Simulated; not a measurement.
## Geometry relaxation, with input and output: Al2Ga6HN8 (charge +1) (part 1 of 4)

- system: Al2Ga6HN8 (defect cell, 17 atoms in the cell, total charge +1)
- method: DFT PBE, scalar-relativistic, plane waves, PAW, no spin polarisation

The structure derives from a Materials Project entry. It belongs to a series of runs on one base structure; here: H interstitial, charge +1, atoms relaxed. Figures and captions count atoms from 1; the log counts them from 0 in places.

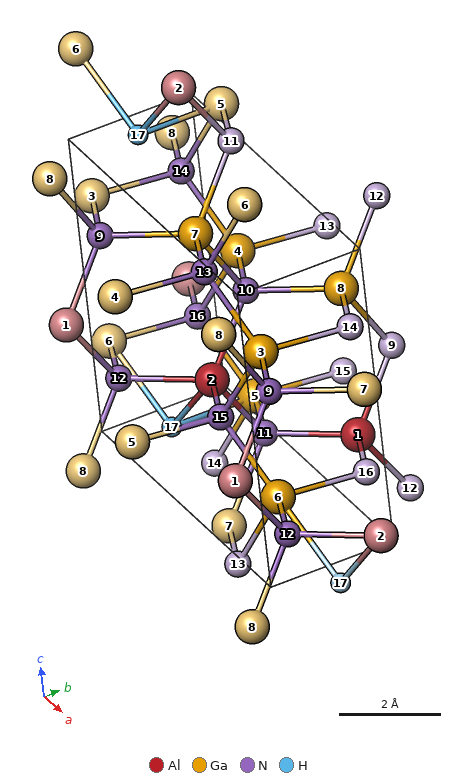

Figure 1. The starting structure (ball-and-stick view of the cell of the calculation, seen slightly off an axis; neighbours outside the cell are drawn fainter; atoms are numbered from 1 in the order of the input). An atom can appear more than once, as a periodic image.

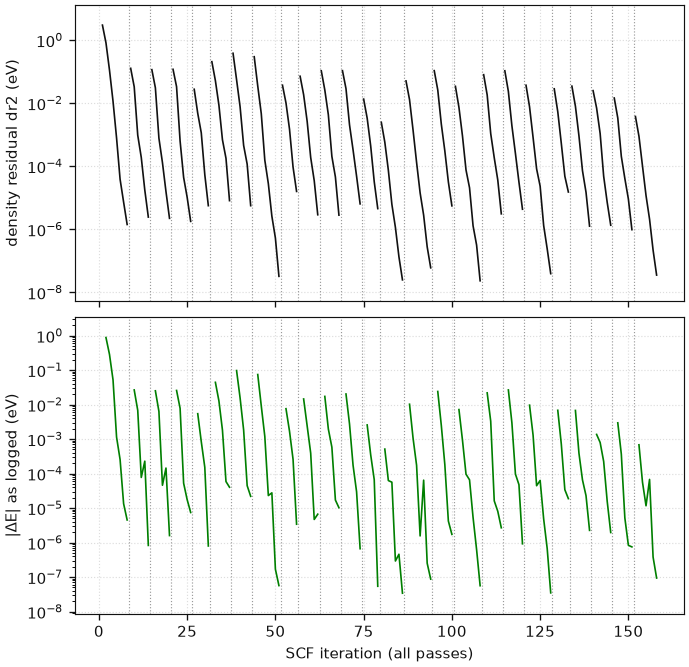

Figure 2. Convergence of the self-consistent field: density residual dr2 and size of the energy change against the SCF iteration. The dotted lines part the SCF passes of the relaxation: geometry steps, rejected trials and re-solves on a re-selected basis. The 25 passes take 5 to 8 iterations each, 158 in all.

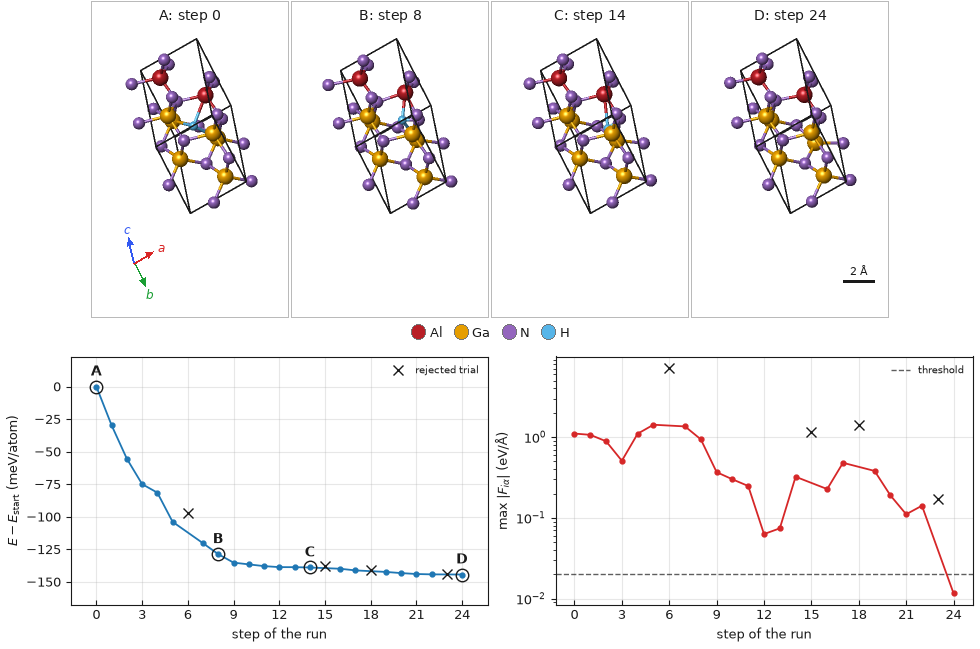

Figure 3. Frames of the relaxation (ball-and-stick view of the cell of the calculation (origin shifted), with bonded neighbours outside it, seen at an oblique angle) above the curves, on which the letters mark them (the first geometry is step 0 here and step 1 in the log).

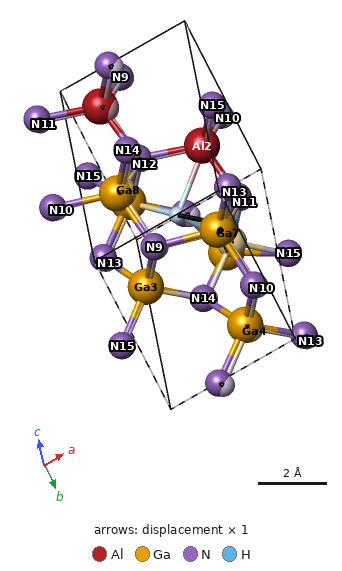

Figure 4. Start (faint) and end (solid) with the displacements as black arrows, at true length (ball-and-stick view of the cell of the calculation (origin shifted), with bonded neighbours outside it, seen at an oblique angle). H17 moves most: 1.53 Å. Largest moves by element: H 1.53 Å, Ga 0.59 Å, N 0.23 Å, Al 0.12 Å. The lattice vectors keep their values. Distances before and after: Ga6–H17 2.182 → 3.423 Å, N11–H17 1.943 → 1.022 Å, Ga5–N11 1.985 → 2.753 Å, Al2–H17 2.170 → 2.482 Å. New bonds form: N11–H17 (1.94 → 1.02 Å). Bonds break: Ga5–N11 (1.99 → 2.75 Å). Among the angles that change: N15–Ga5–H17 165.4° → 100.7°, N16–Ga5–H17 77.1° → 100.1°, Al1–N16–Ga5 110.7° → 92.4°. Over 24 geometry steps the energy falls by 144 meV per atom. The largest force component goes from 1.1 to 0.012 eV/Å. The line search rejected the trial steps at points 6, 15, 18, 23 (counted from 0) and went back. (Atoms are counted from 1 in the order of the input.)

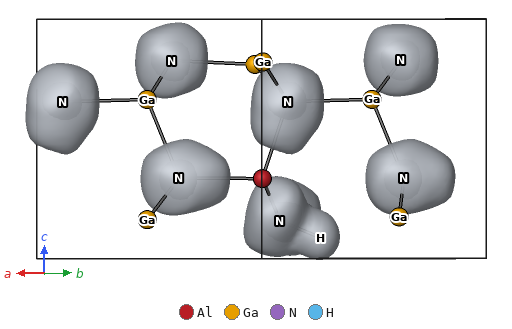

Figure 5. Isosurface of the electron localisation function at 0.7 (grey), seen along [110]. Core shells and regions of very low density are left out. Sticks mark near contacts. The outline is the calculation cell. Al–N (1.87 Å): the ELF peaks at about 0.90 between the atoms, which marks a polar covalent bond. Core electrons are frozen (PAW), so the fields are smoothed inside the atomic spheres.

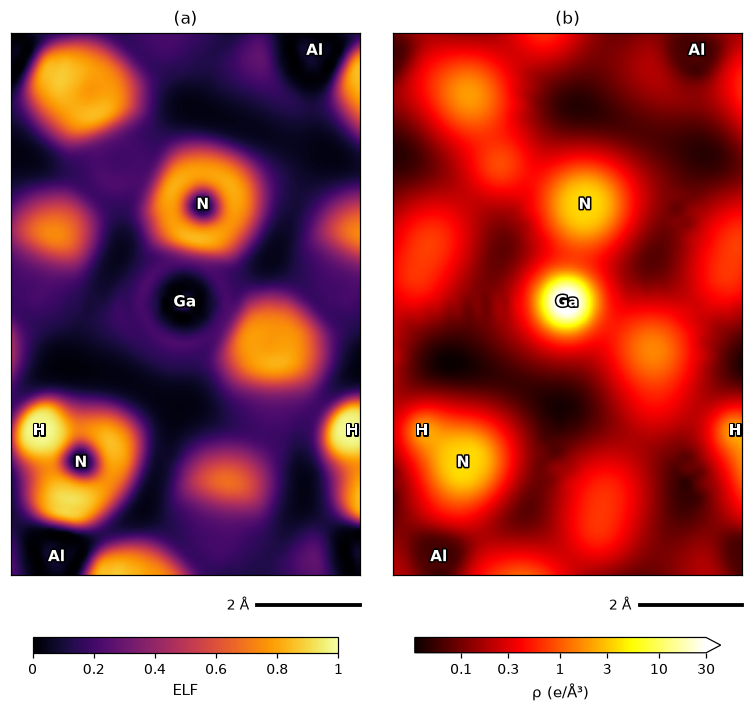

Figure 6. (a) ELF; (b) valence pseudo-density on the (011) plane of the calculation cell. N–H (1.02 Å): ρ at the midpoint is about 2.7 e/Å³, with its minimum of 2.2 e/Å³ about 0.8 Å from N; the ELF climbs to about 1 towards the hydrogen (a covalent bond by its length). Al–N (1.90 Å): the density is about 0.68 e/Å³ at the midpoint; the ELF peaks at about 0.95 between the atoms, which marks a shared but strongly polarised pair. Ga–N (1.94 Å): the density is about 0.75 e/Å³ at the midpoint; the ELF is about 0.50 at the midpoint. Away from the nuclei the density in this plane falls to 0.03 e/Å³ at its lowest.

The input that produced these results follows, with the program's output.

Input
```yaml
crystal:
  lattice:
    - [-5.1935949365, 3.1954201374, 0.00012838]
    - [5.1935949365, 3.1954201374, -0.00012838]
    - [0.0038890115, -3.1954201374, -5.5321586745]
  atoms:
    - { symbol: Al, position: [0.9160827887, 0.916605251, 0.3326880396] }
    - { symbol: Al, position: [0.4160827887, 0.416605251, 0.3326880396] }
    - { symbol: Ga, position: [0.8328394615, 0.331969824, 0.6648092855] }
    - { symbol: Ga, position: [0.3328394615, 0.831969824, 0.6648092855] }
    - { symbol: Ga, position: [0.3347544627, 0.8339471959, 0.1687016586] }
    - { symbol: Ga, position: [0.8347544627, 0.3339471959, 0.1687016586] }
    - { symbol: Ga, position: [0.4169817666, 0.4167884243, 0.8337701909] }
    - { symbol: Ga, position: [0.9169817666, 0.9167884243, 0.8337701909] }
    - { symbol: "N", position: [0.0197477159, 0.1390557332, 0.6588034492] }
    - { symbol: "N", position: [0.5197477159, 0.6390557332, 0.6588034492] }
    - { symbol: "N", position: [0.5288506018, 0.6458425243, 0.1746931262] }
    - { symbol: "N", position: [0.0288506018, 0.1458425243, 0.1746931262] }
    - { symbol: "N", position: [0.6068257868, 0.227014737, 0.8338405238] }
    - { symbol: "N", position: [0.1068257868, 0.727014737, 0.8338405238] }
    - { symbol: "N", position: [0.6001169109, 0.2325758153, 0.3326927262] }
    - { symbol: "N", position: [0.1001169109, 0.7325758153, 0.3326927262] }
    - { symbol: H, position: [0.1332910808, 0.3922403551, 0.024377531] }
total_charge: 1
basis:
  ecutwfc: 420
  xc_grid: 2
kpoints:
  mp_grid: { grid: [2, 2, 2], shift: [0.5, 0.5, 0.5] }
hamiltonian:
  xc: pbe
scf:
  occupations: { method: gaussian, width: 0.02 }
output:
  forces: true
  stress: false
  eigenvalues: true
  write_density: true
  write_potential: true
  elf: true
  volumetric_format: npy
relax:
  adjacent_minimum: "off"
  f_tol: 0.02
  max_steps: 60
```

Launched with:
```bash
dft run input.yaml --threads 4 --pin off --max-ram 10240MiB --backend cpu --events-out ev --progress --plain --runs-dir out
```

Log
```
Engine: dft, x86_64-unknown-linux-gnu
Pseudopotentials: kind: paw
Pseudopotential: Al, paw, valence charge 3, recommended cutoff 420 eV (normal), Al.paw
Pseudopotential: Ga, paw, valence charge 13, recommended cutoff 420 eV (normal), Ga.paw
Pseudopotential: N, paw, valence charge 5, recommended cutoff 420 eV (normal), N.paw
Pseudopotential: H, paw, valence charge 1, recommended cutoff 420 eV (normal), H.paw
Functional definition: PBE
  parameter kappa = 0.804
  parameter beta = 0.06672455060314922
  exchange = pbe_x(kappa = kappa, mu = beta*pi^2/3)
  correlation = pbe_c(beta = beta)
Crystal: 17 atoms, lattice volume = 183.620 Å³
Basis set: ecut = 420 eV, 3621 PW (Γ), exchange–correlation on 90×90×90 points (8 copies of the dense FFT grid, shifted against one another)
Bands: 79, of which v1, the nominal top of the filled ones, is band 62 counted from 1 (61 counted from 0)
Symmetry: 1 space group operations
Space group: P1 (ITA 1), of the structure as read, at distance tolerance 5.7e-5 Å
k-points: 4 of 8 (time reversal used)
Non-local potential: Al, projectors of the file, l = 0: 2, l = 1: 2, l = 2: 1
Non-local potential: Ga, projectors of the file, l = 0: 2, l = 1: 2, l = 2: 3, l = 3: 1
Non-local potential: N, projectors of the file, l = 0: 2, l = 1: 2, l = 2: 1
Non-local potential: H, projectors of the file, l = 0: 2, l = 1: 1
PAW form: soft (Blöchl's): semilocal exchange-correlation on the pseudo side does not see the compensation charge
PAW one-centre angular grid: Al, 110 points (default); XC on 64 Gauss nodes
PAW one-centre angular grid: Ga, 590 points (default); XC on 64 Gauss nodes
PAW one-centre angular grid: N, 110 points (default); XC on 64 Gauss nodes
PAW one-centre angular grid: H, 110 points (default); XC on 64 Gauss nodes
Initial density: superposition of atomic densities (neutral atoms scaled as one to the charged cell's electrons: chi_scale 0, normalization atom), corrected by the library's trained network
Initial wavefunctions: pseudopotential atomic-orbital guess
Functional: x = pbe(κ = 0.804, μ = 0.2195149727645171), c = pbe(β = 0.06672455060314922)
SCF iter   1: F=—  HF=-26879.727926 eV  |F-HF|=—  |Δ(HF+E_count)|=         —  Δρ=3.83e-2  dr2=2.98e0  ethr=1.77e-3  ⟨swp⟩=6.0  Hψ=1181  notcnv=0  defer=10
preconditioner: auto → Resta (q_TF=auto, 2.555 Å⁻¹)  ε∞=4.4  [insulator: Δε(μ)=2.031 eV  Ē_g=16.625 eV  σ=0.020 eV  W_gap=1.00  n_scr=46 (ndim 8)  ℏωp=30.5 eV  f_vac=0.000  D(μ)=0.00/eV (n_scr^D=0)  ε∞_Penn≈4.4]
SCF iter   2: F=—  HF=-26878.853385 eV  |F-HF|=—  |Δ(HF+E_count)|=   8.75e-1  Δρ=1.61e-2  dr2=8.17e-1  ethr=1.77e-3  ⟨swp⟩=2.0  Hψ=585  notcnv=0  defer=38
SCF iter   3: F=—  HF=-26878.570693 eV  |F-HF|=—  |Δ(HF+E_count)|=   2.83e-1  Δρ=6.07e-3  dr2=1.11e-1  ethr=6.59e-4  ⟨swp⟩=2.8  Hψ=534  notcnv=0  defer=38
SCF iter   4: F=—  HF=-26878.518855 eV  |F-HF|=—  |Δ(HF+E_count)|=   5.18e-2  Δρ=2.77e-3  dr2=1.14e-2  ethr=8.94e-5  ⟨swp⟩=3.0  Hψ=660  notcnv=0  defer=38
SCF iter   5: F=—  HF=-26878.517719 eV  |F-HF|=—  |Δ(HF+E_count)|=   1.14e-3  Δρ=4.08e-4  dr2=7.87e-4  ethr=9.18e-6  ⟨swp⟩=3.0  Hψ=556  notcnv=0  defer=38
SCF iter   6: F=—  HF=-26878.517464 eV  |F-HF|=—  |Δ(HF+E_count)|=   2.54e-4  Δρ=1.30e-4  dr2=3.84e-5  ethr=6.35e-7  ⟨swp⟩=2.0  Hψ=463  notcnv=0  defer=38
SCF iter   7: F=—  HF=-26878.517478 eV  |F-HF|=—  |Δ(HF+E_count)|=   1.33e-5  Δρ=7.06e-5  dr2=7.21e-6  ethr=8.06e-9  ⟨swp⟩=16.8  Hψ=3115  notcnv=0
SCF iter   8: F=-26878.517470 eV  HF=-26878.517473 eV  |F-HF|=3.33e-6  |Δ(HF+E_count)|=   4.50e-6  Δρ=3.26e-5  dr2=1.41e-6  ethr=5.82e-9  ⟨swp⟩=11.0  Hψ=2728  notcnv=0
SCF 1 converged in 8 iterations: F = -26878.517470 eV  dr2 = 1.41e-6
  greatest PAW one-centre occupation: 0.995 electrons in one spin orbital (limit 2), on the Ga atom at site 6 (counted from 0), in its partial waves of l = 2
relax step   1: F+E_penalty+E_count = -26878.51746987 eV  Δ(F+E_penalty+E_count) = +0.000e0 eV  max|allowed force component| = 1.105e0 eV/Å  Δτ_max = 0.0000 Å  (8 SCF iters, dr2 threshold 1.00e-5 eV, accepted)
Initial density: handed on by an earlier stage of this run
Initial wavefunctions: those handed on with the density
iter 1 solved again at ethr=1.03e-4 eV; its pass at ethr=3.10e-3 eV (dr2=1.27e-1 eV) is discarded
SCF iter   1: F=—  HF=-26879.057118 eV  |F-HF|=—  |Δ(HF+E_count)|=         —  Δρ=1.05e-2  dr2=1.27e-1  ethr=1.03e-4  ⟨swp⟩=2.0  Hψ=1121  notcnv=0  defer=38
preconditioner: auto → Resta (q_TF=auto, 2.555 Å⁻¹)  ε∞=4.7  [insulator: Δε(μ)=1.605 eV  Ē_g=15.835 eV  σ=0.020 eV  W_gap=1.00  n_scr=46 (ndim 8)  ℏωp=30.5 eV  f_vac=0.002  D(μ)=0.00/eV (n_scr^D=0)  ε∞_Penn≈4.7]
SCF iter   2: F=—  HF=-26879.030644 eV  |F-HF|=—  |Δ(HF+E_count)|=   2.65e-2  Δρ=5.07e-3  dr2=3.30e-2  ethr=1.03e-4  ⟨swp⟩=3.0  Hψ=523  notcnv=0  defer=38
SCF iter   3: F=—  HF=-26879.023853 eV  |F-HF|=—  |Δ(HF+E_count)|=   6.79e-3  Δρ=6.05e-4  dr2=9.59e-4  ethr=2.66e-5  ⟨swp⟩=2.5  Hψ=526  notcnv=0  defer=38
SCF iter   4: F=—  HF=-26879.023929 eV  |F-HF|=—  |Δ(HF+E_count)|=   7.69e-5  Δρ=4.02e-4  dr2=1.89e-4  ethr=7.74e-7  ⟨swp⟩=2.0  Hψ=535  notcnv=0  defer=38
SCF iter   5: F=—  HF=-26879.023702 eV  |F-HF|=—  |Δ(HF+E_count)|=   2.28e-4  Δρ=8.40e-5  dr2=1.74e-5  ethr=1.52e-7  ⟨swp⟩=2.0  Hψ=526  notcnv=0  defer=38
SCF iter   6: F=-26879.023702 eV  HF=-26879.023702 eV  |F-HF|=1.89e-7  |Δ(HF+E_count)|=   8.24e-7  Δρ=2.77e-5  dr2=2.42e-6  ethr=1.40e-8  ⟨swp⟩=15.5  Hψ=2946  notcnv=0
SCF 2 converged in 6 iterations: F = -26879.023702 eV  dr2 = 2.42e-6
relax step   2: F+E_penalty+E_count = -26879.02370220 eV  Δ(F+E_penalty+E_count) = -5.062e-1 eV  max|allowed force component| = 1.065e0 eV/Å  Δτ_max = 0.1965 Å  (6 SCF iters, dr2 threshold 7.63e-5 eV, accepted)
[... from here on the SCF iterations and repeated set-up lines of each step are left out, up to the last step ...]
SCF 3 converged in 6 iterations: F = -26879.460157 eV  dr2 = 2.21e-6
relax step   3: F+E_penalty+E_count = -26879.46015652 eV  Δ(F+E_penalty+E_count) = -4.365e-1 eV  max|allowed force component| = 8.871e-1 eV/Å  Δτ_max = 0.1953 Å  (6 SCF iters, dr2 threshold 7.09e-5 eV, accepted)
SCF 4 converged in 6 iterations: F = -26879.791009 eV  dr2 = 1.77e-6
relax step   4: F+E_penalty+E_count = -26879.79100946 eV  Δ(F+E_penalty+E_count) = -3.309e-1 eV  max|allowed force component| = 5.089e-1 eV/Å  Δτ_max = 0.1952 Å  (6 SCF iters, dr2 threshold 1.00e-4 eV, accepted)
SCF 5 converged in 5 iterations: F = -26879.902661 eV  dr2 = 5.57e-6
relax step   5: F+E_penalty+E_count = -26879.90266069 eV  Δ(F+E_penalty+E_count) = -1.117e-1 eV  max|allowed force component| = 1.100e0 eV/Å  Δτ_max = 0.0808 Å  (5 SCF iters, dr2 threshold 8.52e-5 eV, accepted)
SCF 6 converged in 6 iterations: F = -26880.283174 eV  dr2 = 8.05e-6
relax step   6: F+E_penalty+E_count = -26880.28317364 eV  Δ(F+E_penalty+E_count) = -3.805e-1 eV  max|allowed force component| = 1.421e0 eV/Å  Δτ_max = 0.1951 Å  (6 SCF iters, dr2 threshold 1.00e-4 eV, accepted)
SCF 7 converged in 6 iterations: F = -26880.173299 eV  dr2 = 5.57e-6
relax step   7: F+E_penalty+E_count = -26880.17329904 eV  Δ(F+E_penalty+E_count) = +1.099e-1 eV  max|allowed force component| = 7.205e0 eV/Å  Δτ_max = 0.1954 Å  (6 SCF iters, dr2 threshold 1.00e-4 eV, rejected (line search))
SCF 8 converged in 8 iterations: F = -26880.563291 eV  dr2 = 3.20e-8
relax step   8: F+E_penalty+E_count = -26880.56329141 eV  Δ(F+E_penalty+E_count) = -2.801e-1 eV  max|allowed force component| = 1.354e0 eV/Å  Δτ_max = 0.0946 Å  (8 SCF iters, accepted)
SCF 9 converged in 5 iterations: F = -26880.705934 eV  dr2 = 1.58e-5
```

Cost: the PBE relaxation behind this (17 atoms in its input) took 5.6 min on 4 threads of AMD EPYC (Zen 3), with a peak memory of 0.63 GiB. The host was shared, and the program was a development build.
